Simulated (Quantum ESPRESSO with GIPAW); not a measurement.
# ¹⁹F NMR spectrum of K₂GeF₆, calculated

K₂GeF₆ in the hexagonal space group P6₃mc. Shieldings were computed by the GIPAW method with PBEsol in Quantum ESPRESSO, after the atoms had been relaxed in the given cell. The axis gives shifts against the most shielded site, F(1), without a reference compound. The spectrum is drawn from the tensors for spinning at 60 kHz in 11.7 T, with lines 2.0 ppm wide; couplings between nuclei are left out.

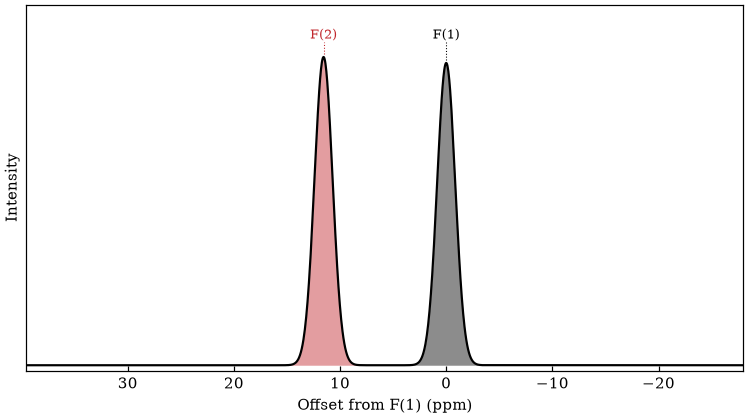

| site | neighbours | atoms in the computed cell | offset (ppm) |
| --- | --- | --- | --- |
| F(2) | one Ge and four K at 1.82 to 2.88 Å | 6 | 11.6 |
| F(1) | one Ge and four K at 1.82 to 3.04 Å | 6 | 0.0 |

Each line's area counts the atoms of its site, here 1 : 1 from left to right. F(1) is the most shielded site and therefore stands farthest to the right. Spinning sidebands, none over 6 % of the strongest line, lie outside the window. The run says nothing on whether this crystal structure is the stable one.

Measured cost of this study's runs, whether or not they are used above (PBEsol, K2GeF6, 18 atoms, k-mesh 3×3×2, cutoff 55 Ry), all on 4 MPI ranks of Arm Neoverse V1, shared host:

| program | run | wall time |
| --- | --- | --- |
| Quantum ESPRESSO's pw.x | SCF | 1.8 min |
| Quantum ESPRESSO's gipaw.x | NMR shieldings | 19 min |

Each time is that of one step. Some steps read the files of earlier runs, which need not all be listed here.

[This study's Quantum ESPRESSO runs used a patched development version (8.0dev).]
